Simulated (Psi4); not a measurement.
**COF2 (SMILES O=C(F)F): HSE06/aug-cc-pVDZ**

Aim: the vertical electron affinity of COF2 at HSE06/aug-cc-pVDZ, from 2 runs. 

The calculation is run with Psi4 1.11.

2 further runs of the same task are left out: 2 that didn't finish.

**What was measured.**

NIST CCCBDB quotes, for the gas: dipole moment 0.95 D.

How close the calculation comes is told below.

## Step 1: Starting point

COF2: 4 atoms, total charge 0, spin state singlet. As SMILES, `O=C(F)F`. The shape is that of a PBE0-D4/def2-TZVP optimisation.

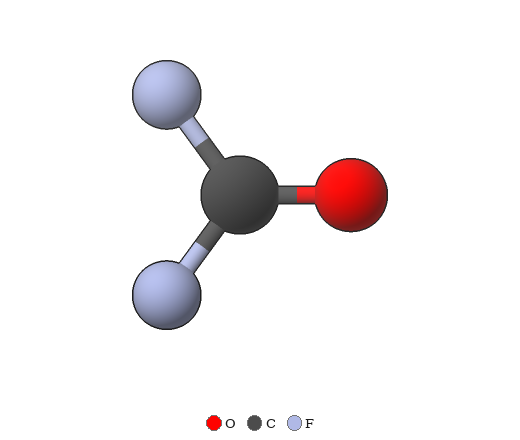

Viewed from a chosen angle; oxygen red, carbon dark grey, fluorine light blue.

## Step 2: The energy at HSE06/aug-cc-pVDZ

calc.inp reads:

```
memory 2200 MB

molecule system {
  0 1
  O
  C 1 1.16875
  F 2 1.309074 1 126.07761
  F 2 1.30907 1 126.07782 3 -179.99993
  units angstrom
  symmetry c1
}

set {
  basis                aug-cc-pVDZ
  reference            rks
  puream               true
  e_convergence        1e-09
  d_convergence        1e-08
  scf_type             pk
  dft_radial_points    99
  dft_spherical_points 590
}

E, wfn = energy("hse06", return_wfn=True)
```

The run is started by

```console
$ psi4 -i calc.inp -o calc.out -n 1
```

calc.out:

```text
[...]
  Running in c1 symmetry.
[...]
  Nuclear repulsion =  120.136421101656296
[...]
  Multiplicity = 1
[...]
  Nalpha       = 16
  Nbeta        = 16
[...]
    Number of basis functions: 92
[...]
   @RKS iter   1:  -312.63060764232483   -1.19471e-01   7.07533e-03 DIIS/ADIIS
[...]
   @RKS iter  10:  -312.78104774330262   -1.42109e-12   9.87016e-09 DIIS
[...]
    Orbital Energies [Eh]
    ---------------------
    Doubly Occupied:
       1A    -24.863870     2A    -24.863868     3A    -19.266101
       4A    -10.489305     5A     -1.373691     6A     -1.300418
       7A     -1.142651     8A     -0.715677     9A     -0.644031
      10A     -0.593775    11A     -0.564207    12A     -0.494873
      13A     -0.488617    14A     -0.473860    15A     -0.411975
      16A     -0.367155
[...]
  @RKS Final Energy:  -312.78104774330262
   => Energetics <=
    Nuclear Repulsion Energy =            120.1364211016562962
    One-Electron Energy =                -670.4989493224012449
    Two-Electron Energy =                 264.3323776600130941
    DFT Exchange-Correlation Energy =     -26.7508971825707640
    Empirical Dispersion Energy =           0.0000000000000000
    VV10 Nonlocal Energy =                  0.0000000000000000
    Total Energy =                       -312.7810477433026222
[...]
 Multipole Moments:
 ------------------------------------------------------------------------------------
     Multipole            Electronic (a.u.)      Nuclear  (a.u.)        Total (a.u.)
 ------------------------------------------------------------------------------------
 L = 1.  Multiply by 2.5417464519 to convert [e a0] to [Debye]
 Dipole X            :         -0.0000002            0.0000005            0.0000003
 Dipole Y            :          0.0000047            0.0000024            0.0000071
 Dipole Z            :          1.5872297           -1.1578537            0.4293761
 Magnitude           :                                                    0.4293761
[...]
```

It took 30 s on 1 thread of Intel Xeon Platinum 8259CL at 2.50GHz (Skylake/Cascade Lake), shared host; peak memory 1 GiB.

## Step 3: The doublet anion: energy and forces at UHSE06/aug-cc-pVDZ

input.dat reads:

```
memory 2200 mb

molecule geom {
  -1 2
  O     -1.242660    -0.157400     0.153910
  C     -0.091830    -0.011630     0.011370
  F      0.845490    -0.826670     0.424670
  F      0.488990     0.995700    -0.589960
  symmetry c1
}

set reference uks
set puream true
set e_convergence 1e-09
set d_convergence 1e-08
set scf_type pk
set dft_radial_points 99
set dft_spherical_points 590
set maxiter 100

e_tot, wfn = gradient('hse06/aug-cc-pVDZ', return_wfn=True)
```

The run is started by

```console
$ psi4 -i input.dat -o output.dat -n 1
```

output.dat:

```text
[...]
  Running in c1 symmetry.
[...]
  Nuclear repulsion =  120.136422940772235
[...]
  Multiplicity = 2
[...]
  Nalpha       = 17
  Nbeta        = 16
[...]
    Number of basis functions: 92
[...]
   @UKS iter   1:  -312.44341702718083    6.77197e-02   8.52847e-03 ADIIS/DIIS
[...]
   @UKS iter  15:  -312.73896312632678   -5.62750e-12   5.24579e-09 DIIS
[...]
   @S^2 Observed:                7.502684441E-01
[...]
    Orbital Energies [Eh]
    ---------------------
    Alpha Occupied:
       1A    -24.674489     2A    -24.674487     3A    -19.082294
       4A    -10.303445     5A     -1.184720     6A     -1.112100
       7A     -0.959386     8A     -0.529048     9A     -0.457251
      10A     -0.406148    11A     -0.381312    12A     -0.306070
      13A     -0.305754    14A     -0.286993    15A     -0.228289
      16A     -0.186234    17A      0.100459
    Alpha Virtual:
      18A      0.131930    19A      0.142518    20A      0.145575
      21A      0.150138    22A      0.258265    23A      0.267166
      24A      0.285070    25A      0.287111    26A      0.304847
[...]
  @UKS Final Energy:  -312.73896312632678
   => Energetics <=
    Nuclear Repulsion Energy =            120.1364229407722348
    One-Electron Energy =                -676.4133823329024153
    Two-Electron Energy =                 270.3917771686968763
    DFT Exchange-Correlation Energy =     -26.8537809028935079
    Empirical Dispersion Energy =           0.0000000000000000
    VV10 Nonlocal Energy =                  0.0000000000000000
    Total Energy =                       -312.7389631263267802
[...]
 Multipole Moments:
 ------------------------------------------------------------------------------------
     Multipole            Electronic (a.u.)      Nuclear  (a.u.)        Total (a.u.)
 ------------------------------------------------------------------------------------
 L = 1.  Multiply by 2.5417464519 to convert [e a0] to [Debye]
 Dipole X            :          0.9670034           -1.1401014           -0.1730979
 Dipole Y            :          0.1224661           -0.1444089           -0.0219428
 Dipole Z            :         -0.1197552            0.1412094            0.0214541
 Magnitude           :                                                    0.1757972
[...]
  -Total Gradient:
     Atom            X                  Y                   Z
    ------   -----------------  -----------------  -----------------
       1        0.027495719839     0.003482633283    -0.003405673295
       2       -0.008218001216    -0.001038669177     0.001017019350
       3       -0.012672743368     0.014400417182    -0.007504819723
       4       -0.006563248625    -0.016839104917     0.009888310758
[...]
```

Run time: 66 s. Hardware: 1 thread of Intel Xeon Platinum 8259CL at 2.50GHz (Skylake/Cascade Lake), shared host; peak memory 1 GiB.

## Step 4: Outcome

At HSE06/aug-cc-pVDZ:

| quantity | value |
| --- | --- |
| singlet COF2: total energy | -312.78105 Eh |
| singlet COF2: dipole moment | 1.09 D |
| singlet COF2: HOMO energy | -9.99 eV |
| singlet COF2: LUMO energy | -0.92 eV |
| singlet COF2: HOMO–LUMO gap | 9.07 eV |
| doublet anion: total energy | -312.73896 Eh |
| doublet anion: HOMO energy (highest over α and β) | 2.73 eV |
| doublet anion: LUMO energy (lowest over α and β) | 3.59 eV |
| doublet anion: ⟨S²⟩ | 0.750 |
| doublet anion: largest force on an atom | 1.436 eV/Å |
| vertical electron affinity (to the doublet anion) | -1.145 eV |

In words: The anion lies 1.15 eV (110 kJ/mol) above the neutral: the electron isn't bound at this level, and such a value depends on the basis. At HSE06/aug-cc-pVDZ: The measured dipole moment is 0.95 D (NIST CCCBDB); the computed value is 0.14 D (15 %) too high. The HOMO (doublet anion) lies at positive energy, 2.73 eV; only total energies tell whether the electron is bound.
